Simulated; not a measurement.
# Li_i (10-fold void) in LiMgVO4 (Cmcm), charge −1, part 2 of 2

Aim: the structure, spin and electronic states of Li_i (10-fold void) in LiMgVO4 (Cmcm) with charge −1. The model is a cell of 56 host atoms with 1 Li put in.

Plane-wave PAW DFT, PBEsol; relaxation and single points of a defect supercell at fixed charge in a uniform background.

So far: Set-up; Geometry, PBEsol.

**2. Geometry, PBEsol (continued)**

Level of this step: plane-wave PAW DFT, PBEsol; relaxation of all atoms of a defect supercell at fixed charge in a uniform background.

The steps of the relaxation:

```
step  energy less that of the first step (eV)  largest force component (eV/Å)
   1                                   0.0000                          8.2239
   2                                  -1.8718                          4.1087
   3                                  -2.6943                          0.4987
   4                                  -2.7640                          0.5552
   5                                  -2.7985                          0.0745
   6                                  -2.8020                          0.0524
   7                                  -2.8028                          0.0139
```

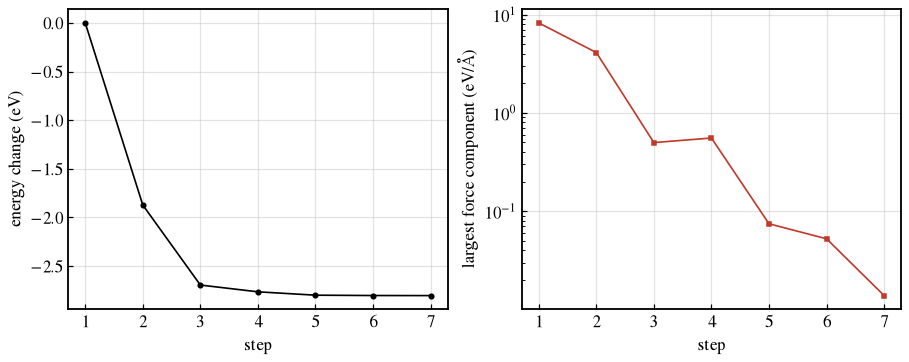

Energy and largest force along the relaxation.

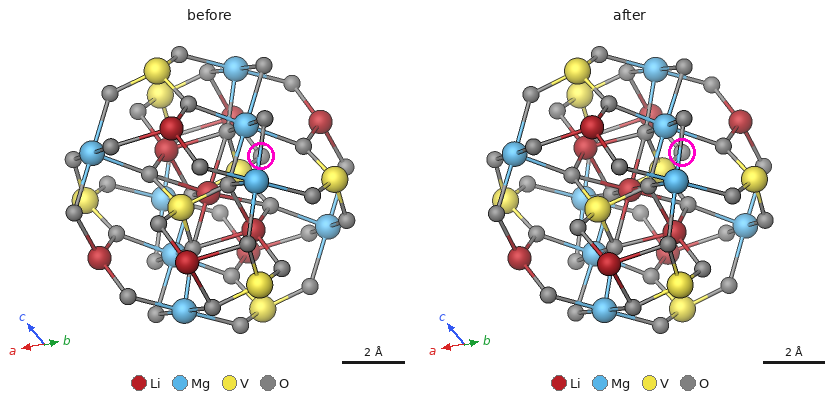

Before and after: the atoms that start within 5 Å of the centre. O54, which moves most, is ringed if it is among them.

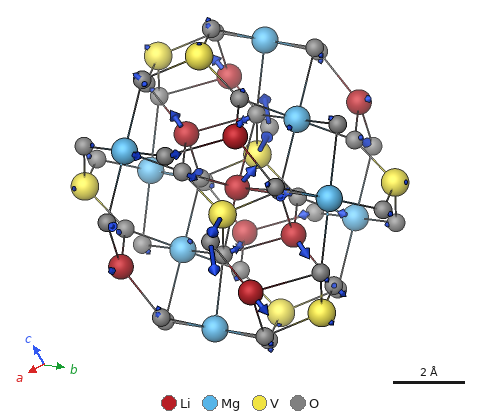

Displacements in the relaxation from the typed sites near the centre, exaggerated, the mean shift taken out; the longest in the cell stands for 0.26 Å.

The atoms that moved most (Å, from the sites as typed, ahead of the random displacement, the mean shift of all atoms taken out):

```
atom      dx      dy      dz  length
 O54  -0.004  -0.064  -0.251   0.259
 O39  -0.002   0.064   0.250   0.258
 V18  -0.007  -0.144  -0.184   0.234
 V23   0.004   0.144   0.183   0.233
Li57   0.133   0.000   0.000   0.133
 Li2  -0.004   0.032  -0.125   0.129
 Li7   0.002  -0.033   0.124   0.128
 Li6   0.003   0.056  -0.096   0.112
```

The largest force component ends at 0.0139 eV/Å, within the tolerance of 0.02 eV/Å. The energy fell by 2.80 eV, counted from the randomly displaced start.

Neighbours of Li57 at the end:

```
atom  distance (Å)
 O34         2.047
 O31         2.047
 O45         2.052
 O52         2.053
 O44         2.158
 O25         2.159
 Li2         2.203
 Li7         2.203
 V23         2.227
 V18         2.227
```

**3. Single point on the relaxed structure**

The relaxed structure is kept and the sampling changed to a 2×2×2 shifted mesh. This run also reports how far each state near the gap is spread, and the spin density at the nuclei.

The sampling is now a 2×2×2 shifted mesh.

Contents of qm1_M2.point/input.yaml:

```yaml
crystal:
  checkpoint: "../qm1_M2.relax.run"
  host: checkpoint
total_charge: -1
basis:
  ecutwfc: 420
  xc_grid: 2
hamiltonian:
  xc: pbesol
kpoints:
  mp_grid: { grid: [2, 2, 2], shift: [0.5, 0.5, 0.5] }
magnetization:
  spin_polarized: true
  initial_magnetization: 2
  spin_locking: { lock_magnetization: hard }
scf:
  occupations: { method: fermi_dirac, width: 0.01 }
  max_iter: 60
output:
  forces: true
  eigenvalues: true
  charged_corrections:
    epsilon: [3.63, 3.69, 3.6]
    static_epsilon: [12.15, 8.58, 7.38]
    defect_position: [0.512065, 0.487935, 0.487935]
  eigenstates: { localisation: true }
  populations: true
  efg: {}
checkpoint:
  read: "../qm1_M2.relax.run"
  write: "../qm1_M2.point.run"
  compress: false
  write_wavefunctions: false
  write_every: 100000
```

The run is started by

```bash
dft run input.yaml --threads 4 --pin off --max-ram 7536MiB --backend cpu --events-out ev --progress --plain --runs-dir out
```

Numbers of over 12 decimals in the logs are rounded to 6 here.

Output:

```text
[...]
crystal.checkpoint: the structure is that of <dir>, a `relax` run, at its step 7: its result, under pbesol at a charge of -1 e; 57 atoms read, 0 with a starting moment; crystal.structure_sha256 for this input is
[...]
Crystal: 57 atoms, lattice volume = 599.453 Å³
Basis set: ecut = 420 eV, 11639 PW (Γ), exchange–correlation on 144×120×144 points (8 copies of the dense FFT grid, shifted against one another)
Bands: 260, of which v1, the nominal top of the filled ones, is band 202 counted from 1 (201 counted from 0)
Symmetry: 1 space group operations
[...]
k-points: 4 of 8 (time reversal used)
[...]
Stability of the state it starts from, as read at its close in the collinear treatment: not read negative (Ritz values of 1 − χ₀K, real part plus size of imaginary part, from 0.92 to 1.1, by its mixing steps under no symmetry); [...]
Starting moments: Σ|m| = 2 μB on 57 of 57 sites; this step starts from the density that it was given
[...]
iter 1 solved again at ethr=4.15e-6 eV; its pass at ethr=3.10e-3 eV (dr2=1.68e-2 eV) is discarded
[...]
SCF iter  15: F=-58204.355423 eV  HF=-58204.355423 eV  |F-HF|=2.31e-9  |Δ(HF+E_count)|=  2.40e-10  Δρ=4.69e-7 (↑4.69e-7 ↓2.23e-7)  dr2=3.51e-9  dr2_m=2.04e-10  M=2.000 μB ∫|m|=2.349 μB  ethr=8.38e-12  ⟨swp⟩=2.0  Hψ=3616  notcnv=0
SCF 1 converged in 15 iterations: F = -58204.355423 eV  dr2 = 3.51e-9
[...]
SCF converged after 15 iterations
[...]
Magnetization: 2.0000 μB (203.0000 up, 201.0000 down)
Absolute magnetization: 2.3550 μB (∫|ρ↑−ρ↓|, with the PAW one-centre terms)
[...]
Per-site moments (μB) at R_I (Å): [(0.000474433, 0.791958), (0.00187742, 0.764015), (0.000856871, 0.762600), [... 54 left out ...]
Free energy (F): -58204.355423 eV
[...]
Internal energy: -58204.353602 eV  (E = F + TS)
E sigma→0 (E₀):  -58204.354512 eV
Entropy (-TS):   -0.001822 eV (-0.032 meV/atom)
Fermi energy:    8.905104 (↑ 8.905108, ↓ 7.204421) eV
[...]
--- Forces (eV/Å), atoms counted from 1 ---
  atom   1  Li     0.00036082     0.00179523    -0.00492434
  atom   2  Li    -0.00061622     0.00214195    -0.00572100
  [... 4 atoms left out ...]
  atom   7  Li    -0.00182783    -0.00005567     0.00296425
  [... 10 atoms left out ...]
  atom  18  V      0.03724381     0.01238728    -0.01988693
  [... 6 atoms left out ...]
  atom  25  O     -0.00842437     0.00591891     0.04979103
  [... 5 atoms left out ...]
  atom  31  O     -0.00468535     0.01663133     0.00483805
  [... 2 atoms left out ...]
  atom  34  O      0.01083459    -0.00959896    -0.00396644
  [... 9 atoms left out ...]
  atom  44  O      0.00940687    -0.00738825    -0.04459451
  atom  45  O     -0.00972596     0.00819795     0.00473594
  [... 6 atoms left out ...]
  atom  52  O      0.01457144    -0.00911222    -0.00941071
  [... 4 atoms left out ...]
  atom  57  Li    -0.00219786    -0.00118403    -0.00000890
  max |Σ_I F_I| component: 6.32e-6 eV/Å
--- PAW observables at the nuclei: V_zz in 10²¹ V/m², potentials from the cell's mean, atoms counted from 1 ---
  [... 2 lines on atoms farther from the defect left out ...]
  atom   2  Li V_zz =    -0.080248   η = 0.0839   by run symmetry: allowed
            electrostatic potential = -169.331454 V   contact ρ = 93.076722 e/Å³   contact ρ_s (e/Å³): all electrons +0.047406, valence +0.046834
  [... 8 lines on atoms farther from the defect left out ...]
  atom   7  Li V_zz =    -0.080426   η = 0.0804   by run symmetry: allowed
[...]
atom  18  V  V_zz =    -5.883132   η = 0.5787   by run symmetry: allowed
[...]
atom  25  O  V_zz =    -0.465269   η = 0.6310   by run symmetry: allowed
[...]
atom  31  O  V_zz =    -3.359974   η = 0.7501   by run symmetry: allowed
[...]
atom  34  O  V_zz =    -3.352779   η = 0.7478   by run symmetry: allowed
[...]
atom  44  O  V_zz =    -0.468691   η = 0.6273   by run symmetry: allowed
[...]
atom  45  O  V_zz =    -3.338101   η = 0.7239   by run symmetry: allowed
[...]
atom  52  O  V_zz =    -3.336235   η = 0.7174   by run symmetry: allowed
[...]
atom  57  Li V_zz =    +0.257626   η = 0.8097   by run symmetry: allowed
[...]
F Makov-Payne    = n/a  (the rows are of the electrons' constant alone; dft place-levels tells what screens the charge)
[...]
--- Band table (eV; the first three rows and the last of 8) ---
[...]
[... further k-points left out ...]
--- Löwdin populations: 57 sites ---
  site symbol       q [e]    m [muB]
     0     Li      2.2979     0.0019
     1     Li      2.2937     0.0076
  [... 4 atoms left out ...]
     6     Li      2.2937     0.0076
  [... 10 atoms left out ...]
    17      V     11.8012     0.7173
  [... 6 atoms left out ...]
    24      O      6.8368    -0.0234
  [... 5 atoms left out ...]
    30      O      7.0299     0.0268
  [... 2 atoms left out ...]
    33      O      7.0298     0.0268
  [... 9 atoms left out ...]
    43      O      6.8371    -0.0234
    44      O      7.0298     0.0275
  [... 6 atoms left out ...]
    51      O      7.0298     0.0276
  [... 4 atoms left out ...]
    56     Li      2.2756     0.0005
  spilling = 0.005883 (of n_electrons = 404.000000)
```

Wall time 2.3 min (4 threads of Arm Neoverse V1, shared host); peak memory 3.4 GiB; 8.5 min of CPU time.

Reading the cycles: dr2 is the Hartree energy of the density residual (eV), the measure of convergence; HF is the Harris–Foulkes estimate of the energy, which meets the free energy F at convergence.

Under PBEsol at a 2×2×2 shifted mesh the largest force component on this structure is 0.06 eV/Å.

States next to the filling edge at the first k-point, on the run's own zero (eigenstates.tsv). The participation number counts the atoms that a state is spread over, of 57; bands count from 0.

```
spin  band  energy (eV)  occupation  participation  largest share on  share
down   195        4.907        1.00           23.1               O45   0.09
down   196        5.069        1.00           15.7               O45   0.11
down   197        5.167        1.00           18.5               O25   0.10
down   198        5.209        1.00           26.0               O45   0.06
down   199        5.343        1.00           18.0               O45   0.08
down   200        5.408        1.00           19.4               O44   0.11
down   201        9.003        0.00           11.5               V17   0.13
down   202        9.052        0.00            7.4               V19   0.24
down   203        9.108        0.00           10.4               V20   0.16
down   204        9.139        0.00           11.7               V17   0.14
down   205        9.140        0.00            9.8               V19   0.18
  up   197        5.163        1.00           20.0               O25   0.09
  up   198        5.188        1.00           26.9               O27   0.06
  up   199        5.321        1.00           19.4               O45   0.08
  up   200        5.410        1.00           21.2               O44   0.10
  up   201        8.711        1.00            6.3               V23   0.27
  up   202        8.855        0.99            7.4               V18   0.25
  up   203        8.952        0.01           14.4               V18   0.11
  up   204        8.994        0.00            9.0               V19   0.21
  up   205        9.015        0.00            8.6               V22   0.23
  up   206        9.017        0.00           12.5               V21   0.15
  up   207        9.050        0.00           13.6               V20   0.13
```

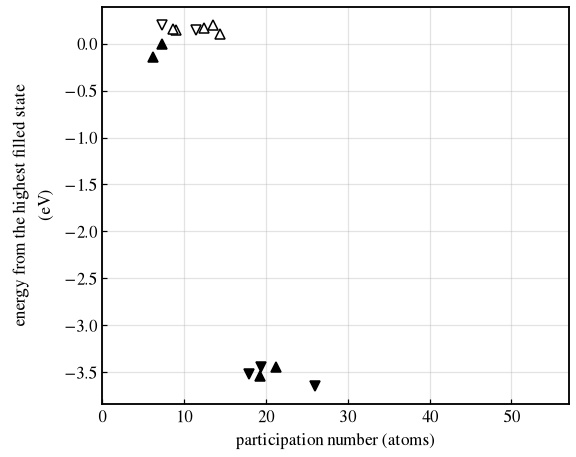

States next to the filling edge at the first k-point: energy against spread. Filled marks are occupied, open marks empty; triangles up and down are the spins.

Under PBEsol at the first k-point of a 2×2×2 shifted mesh, the highest filled state is spin up, spread over 7 of 57 atoms, and the lowest empty one, 0.10 eV above it, is spin up, spread over 14 of 57 atoms.

Löwdin populations of the atoms near the centre, and their excess over far atoms of the same element, which can also hold differences between inequivalent host sites (the log counts sites from 0):

```
atom  distance from the centre (Å)  electrons  excess
Li57                          0.14      2.276  -0.022
 O31                          1.96      7.030   0.159
 O45                          1.96      7.030   0.159
 O34                          2.14      7.030   0.159
 O52                          2.15      7.030   0.159
 O44                          2.16      6.837  -0.034
 O25                          2.17      6.837  -0.034
 Li2                          2.20      2.294  -0.004
```

The largest moments in the atoms' spheres: V23 0.50, V18 0.50, V24 0.06, V17 0.06, V20 0.06, V21 0.06 μB.

Isotropic hyperfine couplings from the contact spin densities (Fermi contact term with core polarisation, no dipolar part), the largest:

```
atom  isotope  distance from the centre (Å)  contact spin density (e/Å³)  A (MHz)
 V23      51V                          2.23                       -0.487    -42.5
 V18      51V                          2.23                       -0.487    -42.4
 Li7      7Li                          2.21                       0.0475      6.1
 Li2      7Li                          2.20                       0.0474      6.1
 V24      51V                          4.36                      -0.0594     -5.2
 V17      51V                          4.52                      -0.0592     -5.2
 V20      51V                          4.35                      -0.0585     -5.1
 V21      51V                          4.53                      -0.0577     -5.0
 V19      51V                          4.87                      -0.0530     -4.6
 V22      51V                          4.86                      -0.0528     -4.6
```

From the caveats of place-levels on the PBEsol run of this state at a 2×2×2 shifted mesh, each cut to its opening words:

- charge −1 (2 μB): it parts from the run at its places by a charge that spreads by about 2.6 Å along one vector (1.3 Å or more is wide), by its potential at epsilon [3.63, 3.69, [...]
- charge −1 (2 μB): a band-filling correction moves a carrier to the host's band edge, which changes its energy by -0.147 eV
- charge −1 (2 μB): its alignment with the host at atomic sites is doubtful: the mean over the far sites moves by -0.0630 eV from their farther parts to their nearer, more than [...]
- charge −1 (2 μB): 2 of its atoms bear a moment where their sites in the host bear none, a quarter or more of an element's: the host was run without spin, so run it with spin
- charge −1 (2 μB): its displacements don't fall off away from the defect: farther atoms stand 0.08 Å off the host's places

**4. What came out**

```
charge                                                                 : −1
total moment                                                           : 2.00 μB, locked in the input
energy gained in the first finished relaxation of this state as set up : 2.80 eV, from the start as set up
largest displacement from the places given at the start                : 0.26 Å
neighbours of Li57                                                     : O 2.05, O 2.05, O 2.05, O 2.05, O 2.16, O 2.16, Li 2.20, Li 2.20 Å
highest filled state at the first k-point                              : spin up, spread over 7 of 57 atoms
lowest empty state at the first k-point                                : 0.10 eV above it, spin up, spread over 14 of 57 atoms
largest moment in an atom's sphere                                     : 0.50 μB on V23; 1 other comes within a tenth of that
```

What this shows: At charge −1 the cell relaxes by 2.80 eV from its start (a figure that depends in part on that start) in its first finished relaxation; after the last one (PBEsol) atoms stand up to 0.26 Å from the places given at the start; at the first k-point the highest filled state is spread over 7 of 57 atoms and the lowest empty one lies 0.10 eV above it. place-levels (PBEsol) holds charge −1 at 2 μB (lowest) and 0 μB (0.17 eV over the lowest), and puts (0/−1) at 3.41 eV (with band filling) (no change of the lowest state) above the valence top, with a gap of 3.41 eV. The energy fell by 2.803 eV from the randomly displaced start; against the sites as typed, O54 ends farthest off, by 0.26 Å, once the mean shift is taken out. Against a neutral run at the same places, place-levels reads the difference in charge as wide (2.56 Å where it is widest against the cell, wide from 1.30 Å); the carrier so read can be that of either run. Under PBEsol at a 2×2×2 shifted mesh, the place-levels run that reads this state adds a band-filling term of -0.15 eV, which it does where it finds carriers beyond a band edge of the host. Keep in mind: the images are only 8.4 Å apart; PBEsol makes the gap too small and tends to spread out bound carriers.

[Logs are printed without paths, hosts, clocks, repeated set-up lines and the standing remarks that a program may print on its own settings, such as how far it seeks lower states.]

[Hosts, paths, dates, database ids (printed as entryN), source tags and the programs' standing remarks are cut or masked in the printed files.]

[A defect's name tells the site on which it was built; relaxed atoms can leave that site.]

[For some hosts the program warned that the k-mesh of the response run may be too coarse for force constants and the static dielectric constant; such warnings are not shown here.]
